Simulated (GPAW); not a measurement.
# Dielectric function and optical constants of TiB2

Aim: the dielectric function of TiB2, and the optical constants that follow from it.

Program: GPAW 26.7.0. Level of theory: DFT, PBE, plane-wave PAW (GPAW data sets), scalar-relativistic, RPA, optical limit. Results are calculated unless marked as measured.

## 1. Starting point

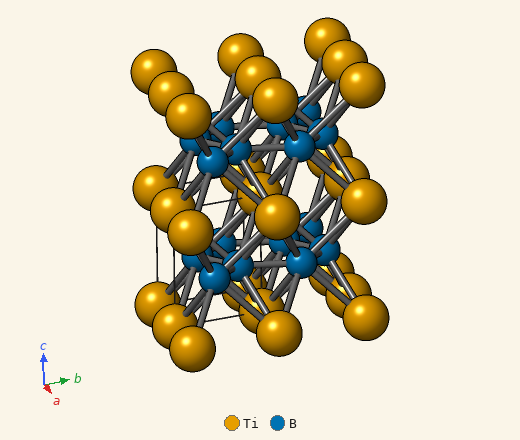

The cell as given, slightly off an axis (titanium orange, boron blue). 2×2×2 cells are drawn. Some periodic images of atoms are drawn too.

## 2. Ground state

The self-consistent density comes first; it also tells whether there is a gap, which decides the occupations and the need for a Drude term.

This step: DFT, PBE, plane-wave PAW (GPAW data sets), scalar-relativistic, ground state (GPAW 26.7.0).

gs.py

```python
from ase import Atoms
from ase.dft.bandgap import bandgap
from gpaw import GPAW, PW, FermiDirac

atoms = Atoms(['Ti', 'B', 'B'],
              cell=[[3.029199999975, 0.000000000000, 0.000000000000],
                    [-1.514599999987, 2.623364153122, 0.000000000000],
                    [0.000000000000, 0.000000000000, 3.228400000000]],
              scaled_positions=[[0.000000000000, 0.000000000000, 0.000000000000],
                                [0.666666666667, 0.333333333333, 0.500000000000],
                                [0.333333333333, 0.666666666667, 0.500000000000]],
              pbc=[True, True, True])
atoms.calc = GPAW(mode=PW(400), xc='PBE', kpts={'size': (9, 9, 7), 'gamma': True},
                  occupations=FermiDirac(0.05), maxiter=150, txt='gs.txt')
print('energy (eV)', atoms.get_potential_energy())
print('Fermi level (eV)', atoms.calc.get_fermi_level())
print('valence electrons', atoms.calc.get_number_of_electrons())
print('gap (eV)', bandgap(atoms.calc, output=None)[0])
print('direct gap (eV)', bandgap(atoms.calc, direct=True, output=None)[0])
atoms.calc.write('gs.gpw')
```

Command:

```sh
> OMP_NUM_THREADS=1 python gs.py
```

Numbers of over 12 decimals in the logs are rounded to 6 here.

Output:

```text
__  _  _
 | _ |_)|_||  |
 |__||  | ||/\| - 26.7.0

Versions:
  Python: 3.12.14
  ASE:    3.29.0
  Numpy:  2.5.5
  Scipy:  1.18.1
  Libxc:  7.0.0

Input parameters:
  mode=PW(ecut=400.0),
  kpts=MonkhorstPack(size=(9, 9, 7), gamma=True),
  maxiter=150,
  occupations=Occupations(name='fermi-dirac', width=0.05, fixmagmom=False),
  xc=XC(name='PBE')

Diagonalizing LCAO Hamiltonian
Converting LCAO to pw mode

         B  B

       Ti

Atoms  # Å, Bohr magnetons
|   | symbol |         x |        y |        z |    initial magnetic moments |
| 0 |     Ti |  0.000000 | 0.000000 | 0.000000 | ( 0.0000,  0.0000,  0.0000) |
| 1 |      B |  1.514600 | 0.874455 | 1.614200 | ( 0.0000,  0.0000,  0.0000) |
| 2 |      B | -0.000000 | 1.748909 | 1.614200 | ( 0.0000,  0.0000,  0.0000) |

Unit cell  # Å
| periodic |         x |        y |        z |  lengths |     angles |
|      yes |  3.029200 | 0.000000 | 0.000000 | 3.029200 |  90.000000 |
|      yes | -1.514600 | 2.623364 | 0.000000 | 3.029200 |  90.000000 |
|      yes |  0.000000 | 0.000000 | 3.228400 | 3.228400 | 120.000000 |

Number of symmetries: 24
Symmetry operations  # r_c * U_cc + t_c -> r_c
|    | kind |            matrix            |
|  0 |  σ   |  1, 1, 0,  0,-1, 0,  0, 0, 1 |
|  1 |  C2  |  1, 1, 0,  0,-1, 0,  0, 0,-1 |
|  2 |  C6  |  1, 1, 0, -1, 0, 0,  0, 0, 1 |
|  3 |  S6  |  1, 1, 0, -1, 0, 0,  0, 0,-1 |
|  4 |  E   |  1, 0, 0,  0, 1, 0,  0, 0, 1 |
|  5 |  σ   |  1, 0, 0,  0, 1, 0,  0, 0,-1 |
|  6 |  σ   |  1, 0, 0, -1,-1, 0,  0, 0, 1 |
|  7 |  C2  |  1, 0, 0, -1,-1, 0,  0, 0,-1 |
|  8 |  σ   |  0, 1, 0,  1, 0, 0,  0, 0, 1 |
|  9 |  C2  |  0, 1, 0,  1, 0, 0,  0, 0,-1 |
| 10 |  C3  |  0, 1, 0, -1,-1, 0,  0, 0, 1 |
| 11 |  S3  |  0, 1, 0, -1,-1, 0,  0, 0,-1 |
| 12 |  C6  |  0,-1, 0,  1, 1, 0,  0, 0, 1 |
| 13 |  S6  |  0,-1, 0,  1, 1, 0,  0, 0,-1 |
| 14 |  σ   |  0,-1, 0, -1, 0, 0,  0, 0, 1 |
| 15 |  C2  |  0,-1, 0, -1, 0, 0,  0, 0,-1 |
| 16 |  σ   | -1, 0, 0,  1, 1, 0,  0, 0, 1 |
| 17 |  C2  | -1, 0, 0,  1, 1, 0,  0, 0,-1 |
| 18 |  C2  | -1, 0, 0,  0,-1, 0,  0, 0, 1 |
| 19 |  i   | -1, 0, 0,  0,-1, 0,  0, 0,-1 |
| 20 |  C3  | -1,-1, 0,  1, 0, 0,  0, 0, 1 |
| 21 |  S3  | -1,-1, 0,  1, 0, 0,  0, 0,-1 |
| 22 |  σ   | -1,-1, 0,  0, 1, 0,  0, 0, 1 |
| 23 |  C2  | -1,-1, 0,  0, 1, 0,  0, 0,-1 |

BZ-sampling:
  Number of BZ points: 567
  Number of IBZ points: 48

  Monkhorst-Pack size: [9, 9, 7]
  Monkhorst-Pack shift: [0, 0, 0]

K-points  # in reciprocal-cell coordinates
|     |                                coordinates |     weight |
|   0 | (  0.00000000,   0.00000000,   0.00000000) | 0.00176367 |
|   1 | (  0.00000000,   0.00000000,   0.14285714) | 0.00352734 |
|   2 | (  0.00000000,   0.00000000,   0.28571429) | 0.00352734 |
|   3 | (  0.00000000,   0.00000000,   0.42857143) | 0.00352734 |
|   4 | (  0.11111111,   0.00000000,   0.00000000) | 0.01058201 |
|   5 | (  0.11111111,   0.00000000,   0.14285714) | 0.02116402 |
|   6 | (  0.11111111,   0.00000000,   0.28571429) | 0.02116402 |
|   7 | (  0.11111111,   0.00000000,   0.42857143) | 0.02116402 |
|   8 | (  0.22222222,  -0.11111111,   0.00000000) | 0.01058201 |
|   9 | (  0.22222222,  -0.11111111,   0.14285714) | 0.02116402 |
| ... |                                            |            |
|  47 | (  0.44444444,   0.44444444,   0.42857143) | 0.02116402 |

Plane wave coefficients: 483
Cutoff: 400.0 eV

Spin-components: 1 (collinear spins)
Bands:           15
Projectors:      16
Spin-degeneracy: 2
Datatype:        complex128

Parallelization:
  kpt:    1
  domain: 1
  band:   1

Density:
  Valence electrons: 18.0
  Components: 1
  Grid points: [14 14 15]
  Charge: 0.0  # |e|

Potential:
  Grid points: [14 14 15]

species:
  Ti:
    name:    Titanium
    id:
    Z:       22.0
    valence: 12
    core:    10
    charge:  0.0  # [|e|]
    compensation charges:
      type: gauss
      rc: 0.38  # [Å]
      lmax: 2
    cutoffs:
      filter: 2.23  # [Å]
      core: 1.02  # [Å]
    projectors
    | kind |    occ | energy [eV] | rcut [Å] |
    |   3s |  2.000 |     -62.623 |    1.270 |
    |   4s |  2.000 |      -4.466 |    1.270 |
    |   3p |  6.000 |     -38.862 |    1.058 |
    |   4p |  0.000 |      -1.466 |    1.058 |
    |   3d |  2.000 |      -4.258 |    1.058 |
    |    d |        |      22.953 |    1.058 |

    Using partial waves for Ti as LCAO basis

  B:
    name:    Boron
    id:
    Z:       5.0
    valence: 3
    core:    2
    charge:  0.0  # [|e|]
    compensation charges:
      type: gauss
      rc: 0.20  # [Å]
      lmax: 2
    cutoffs:
      filter: 1.14  # [Å]
      core: 1.38  # [Å]
    projectors
    | kind |    occ | energy [eV] | rcut [Å] |
    |   2s |  2.000 |      -9.443 |    0.635 |
    |   2p |  1.000 |      -3.606 |    0.635 |
    |    s |        |      17.768 |    0.635 |
    |    p |        |      23.605 |    0.635 |
    |    d |        |       0.000 |    0.635 |

    Using partial waves for B as LCAO basis

Reference energy: -24562.993416  # eV

eigensolver:
  PPCG
  Converge bands: occupied
  niter=2

density mixing:
  MSR1-Mixer
  Pratt-step length: 0.05
  Maximum mixing coefficient: 0.75
  Old densities: 10
  SVD Regularization: 0.005
  Good broyden scale: 1.0
  Trust region scale: 1.0
  Backstep threshold: 4.0
  History deletion threshold: 6.0
  Fourier metric: weight=20.0, sigma=0.015

occupation numbers:
  Fermi-Dirac:
    width: 0.0500  # eV

poisson solver:
  ecut: 3200.0  # eV

xc functional:
  name: PBE with 2 nearest neighbor stencil

convergence criteria:
- Maximum [total energy] change in last 3 cyles: 0.0005 eV / valence electron
- Maximum integral of absolute [dens]ity change: 0.0001 electrons / valence electron
- Maximum integral of absolute [eigenst]ate change: 4e-08 eV^2 / valence electron
maximum number of iterations: 150

SCF iterations
|iter     |      energy | eigst |  dens |
|iter:   1||  -24.909492 | +0.17 |       |
|iter:   2||  -24.351297 | -1.92 | -0.93 |
|iter:   3||  -23.148771 | -0.59 | -1.00 |
|iter:   4||  -23.126728 | -2.08 | -1.70 |
|iter:   5||  -23.133860 | -3.14 | -1.99 |
|iter:   6||  -23.133750c| -3.71 | -2.56 |
|iter:   7||  -23.133757c| -5.06 | -3.18 |
|iter:   8||  -23.133758c| -6.98 | -4.15c|
|iter:   9||  -23.133758c| -8.00c| -4.67c|

Converged in 9 steps
SCF loop duration: 5.784 s (0.643 s/step)
Energy contributions relative to reference atoms: (reference = -24562.993416)

Energy contributions:
  Kinetic:          19.957099
  Coulomb:         -18.135302
  Zero:              0.111996
  External:          0.000000
  Xc:              -25.066539
  Entropy:          -0.002023
  Spinorbit:         0.000000
  ----------------------------
  Free energy:     -23.134769
  Extrapolated:    -23.133758

dipole moment: (-4.823713, -8.354916, -10.281840)  # |e|*Ang

Fermi level: 11.514
Eigenvalues  # (at kpt = [0.000, 0.000, 0.000])
| band index |      eig [eV] | occ [0-2] |
|          0 |       -45.456 |     2.000 |
|          1 |       -21.823 |     2.000 |
|          2 |       -21.503 |     2.000 |
|          3 |       -21.503 |     2.000 |
|          4 |        -2.035 |     2.000 |
|          5 |         8.875 |     2.000 |
|          6 |         8.875 |     2.000 |
|          7 |         9.138 |     2.000 |
|          8 |         9.370 |     2.000 |
|          9 |        13.391 |     0.000 |
|         10 |        13.391 |     0.000 |
|         11 |        15.157 |     0.000 |
|         12 |        15.157 |     0.000 |
|         13 |        17.239 |     0.000 |
|         14 |        17.239 |     0.000 |

No gap
No difference between direct/indirect transitions

--- standard output ---
energy (eV) -23.133758
Fermi level (eV) 11.513739
valence electrons 18.0
gap (eV) 0.0
direct gap (eV) 0.0
```

It took 7.7 s on 1 thread of Arm Neoverse V1, shared host; peak memory 0.13 GiB.

This step gave:

```
energy       : -23.13 eV
Fermi energy : 11.51 eV
electrons    : 18
```

There are states at the Fermi level within the smearing, so the occupations stay smeared and the carriers get a Drude term.

## 3. Bands for the response

The response needs many more empty bands than the density does.

This step: DFT, PBE, plane-wave PAW (GPAW data sets), scalar-relativistic, bands at fixed density (GPAW 26.7.0).

nscf.py

```python
from ase.dft.bandgap import bandgap
from gpaw import GPAW, FermiDirac

calc = GPAW('gs.gpw').fixed_density(kpts={'size': (18, 18, 18), 'gamma': True}, nbands=31, convergence={'bands': 25},
                                    occupations=FermiDirac(0.05), txt='nscf.txt')
print('gap (eV)', bandgap(calc, output=None)[0])
print('direct gap (eV)', bandgap(calc, direct=True, output=None)[0])
print('top band over the Fermi level (eV)', min(calc.get_eigenvalues(kpt=k)[24] for k in range(len(calc.get_ibz_k_points()))) - calc.get_fermi_level())
calc.write('full.gpw', mode='all')
```

Command:

```sh
> OMP_NUM_THREADS=1 python nscf.py
```

Output:

```text
Diagonalizing LCAO Hamiltonian
Converting LCAO to pw mode
convergence criteria:
- Maximum integral of absolute [eigenst]ate change: 4e-08 eV^2 / valence electron
maximum number of iterations: 150

SCF iterations
|iter     |      energy | eigst |  dens |
|iter:   1||             | +1.97 |       |
|iter:   2||             | -0.04 |       |
|iter:   3||             | -1.83 |       |
|iter:   4||             | -3.57 |       |
|iter:   5||             | -5.20 |       |
|iter:   6||             | -6.92 |       |
|iter:   7||             | -7.88c|       |
SCF steps: 7
  __  _  _
 | _ |_)|_||  |
 |__||  | ||/\| - 26.7.0

Versions:
  Python: 3.12.14
  ASE:    3.29.0
  Numpy:  2.5.5
  Scipy:  1.18.1
  Libxc:  7.0.0

Input parameters:
  mode=PW(ecut=400.0),
  convergence={'bands': 25},
  gpts=array([14, 14, 15]),
  kpts=MonkhorstPack(size=(18, 18, 18), gamma=True),
  maxiter=150,
  nbands=31,
  occupations=Occupations(name='fermi-dirac', width=0.05, fixmagmom=False),
  parallel={},
  xc=XC(name='PBE')

--- standard output ---
gap (eV) 0.0
direct gap (eV) 0.0
top band over the Fermi level (eV) 24.932500
```

It took 67 s on 1 thread; peak memory 0.27 GiB.

## 4. Dielectric function, RPA

Transitions between filled and empty bands, summed over the zone, give the optical response, so mesh, band count and broadening shape it.

The induced potential is part of this response.

This step: DFT, PBE, plane-wave PAW (GPAW data sets), scalar-relativistic, RPA, optical limit (GPAW 26.7.0).

df.py

```python
from gpaw.response.df import DielectricFunction

df = DielectricFunction('full.gpw', frequencies={'type': 'nonlinear', 'domega0': 0.03, 'omega2': 8},
                        ecut=80,
                        eta=0.1,
                        nbands=25,
                        rate=0.1,
                        txt='df.txt')
for direction in ['x', 'z']:
    df.get_dielectric_function(xc='RPA', direction=direction, filename=f'df_{direction}.csv')
```

Command:

```sh
> OMP_NUM_THREADS=1 python df.py
```

Output:

```text
Using integrator: PointIntegrator
NonLinearFrequencyDescriptor(from 0.000 to 87.150 eV, 528 points)
Nonperiodic BCs:  [False False False]
Using integrator: PointIntegrator
NonLinearFrequencyDescriptor(from 0.000 to 87.150 eV, 528 points)
Nonperiodic BCs:  [False False False]
Using integrator: PointIntegrator

Calculating chi0 body with:
    Ground state adapter containing:
    Number of spins: 1
    Number of kpoints: 5832
    Number of irreducible kpoints: 370
    Number of completely occupied states: 6
    Number of partially occupied states: 12

    Linear response parametrization:
    q_c: [0.0, 0.0, 0.0]
    Number of frequency points: 528
    Planewave cutoff: 80.0
    Number of bands: 25
    Number of planewaves: 53
    Broadening (eta): 0.1

Integrating chi0 body.

Symmetries of q_c:
    Direct symmetries (Uq -> q): 24
    Indirect symmetries (TUq -> q): 0
In total 24 allowed symmetries.

370 groups of equivalent kpoints. 93.655693% reduction.

Integral kind: spectral function

Calculating chi0 optical extensions with:
    Ground state adapter containing:
    Number of spins: 1
    Number of kpoints: 5832
    Number of irreducible kpoints: 370
    Number of completely occupied states: 6
    Number of partially occupied states: 12

    Linear response parametrization:
    Number of frequency points: 528
    Planewave cutoff: 80.0
    Number of bands: 25
    Number of planewaves: 53
    Broadening (eta): 0.1
Integrating chi0 head and wings.

Symmetries of q_c:
    Direct symmetries (Uq -> q): 24
    Indirect symmetries (TUq -> q): 0
In total 24 allowed symmetries.

370 groups of equivalent kpoints. 93.655693% reduction.

Integral kind: spectral function wings

Calculating drude chi0 with:
    Number of frequency points:528
    Plasma frequency decay rate: 0.1 eV

    Ground state adapter containing:
    Number of spins: 1
    Number of kpoints: 5832
    Number of irreducible kpoints: 370
    Number of completely occupied states: 6
    Number of partially occupied states: 12

Symmetries of q_c:
    Direct symmetries (Uq -> q): 24
    Indirect symmetries (TUq -> q): 0
In total 24 allowed symmetries.

370 groups of equivalent kpoints. 93.655693% reduction.

Integral kind: intraband
Plasma frequency:
[[3.09+0.j 0.  -0.j 0.  +0.j]
 [0.  -0.j 3.09+0.j 0.  +0.j]
 [0.  +0.j 0.  +0.j 2.55-0.j]]
```

It took 22 s on 1 thread; peak memory 0.3 GiB.

Some rows of df_x.csv (energy; Re and Im without local fields; Re and Im with them):

```text
0.000000, 1063.368880, 0.000000, 1062.928567, 0.000000
0.555532, 11.465582, 40.852939, 11.015119, 40.758704
1.143969, -0.524129, 34.879372, -0.876949, 34.708226
1.768324, 2.092761, 23.115579, 1.806335, 22.896120
2.431988, -0.209118, 15.891340, -0.448228, 15.689906
3.138794, 1.406172, 13.663694, 1.185865, 13.422001
3.893091, 0.516498, 10.289098, 0.324714, 10.067981
4.699832, 0.725227, 7.043273, 0.569880, 6.820011
5.564682, 2.691039, 7.100208, 2.512864, 6.773105
6.494155, 0.889691, 6.636182, 0.912121, 6.391384
7.495775, 2.715094, 7.108083, 2.704827, 6.836881
8.578281, -1.303899, 6.601897, -1.292343, 6.614340
9.751884, -0.607644, 6.069829, -0.593721, 5.781105
11.028587, -0.892803, 5.124957, -0.783304, 4.797776
12.422601, -3.196613, 3.648290, -2.956873, 3.713697
13.950874, -2.128611, 2.116891, -1.956806, 2.173871
15.633783, -1.479444, 1.232912, -1.425324, 1.335281
17.496047, -0.919140, 0.766821, -0.939430, 0.865755
19.567954, -0.497127, 0.525602, -0.556047, 0.597956
```

The Im ε has structure finer than the step of the table below, so its rows give means over 1 eV, whole bins alone (the curve runs from 0.305 to 19.9 eV). Peaks (eV: height): E ∥ z 0.6: 45.6.

Sum at mesh points, not converged in k. Table of Im ε by photon energy; means over each step:

```
photon energy (eV)  E ∥ x  E ∥ z
                 1   36.4   33.1
                 2   20.3   22.2
                 3   12.2   13.8
                 4   9.04   11.0
                 5   6.43   10.4
                 6   6.99   7.63
                 7   6.05   6.33
                 8   7.60   9.68
                 9   5.62   4.61
                10   5.43   2.50
                11   4.92   2.99
                12   4.83   3.13
                13   2.95   2.29
                14   2.12   1.43
                15   1.54   1.18
                16   1.19  0.974
                17  0.883  0.763
                18  0.705  0.695
                19  0.620  0.729
```

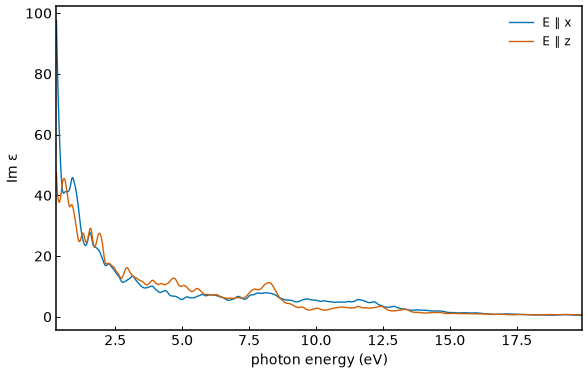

Im ε, plotted against photon energy.

[end of part 1 of 2]

[Machine, clock and banner lines and Python warnings are left out of the logs.]

[Logs are printed without paths, hosts, clocks, repeated set-up lines and the standing remarks that a program may print on its own settings, such as how far it seeks lower states.]

[Hosts, paths, dates, database ids (printed as entryN), source tags and the programs' standing remarks are cut or masked in the printed files.]
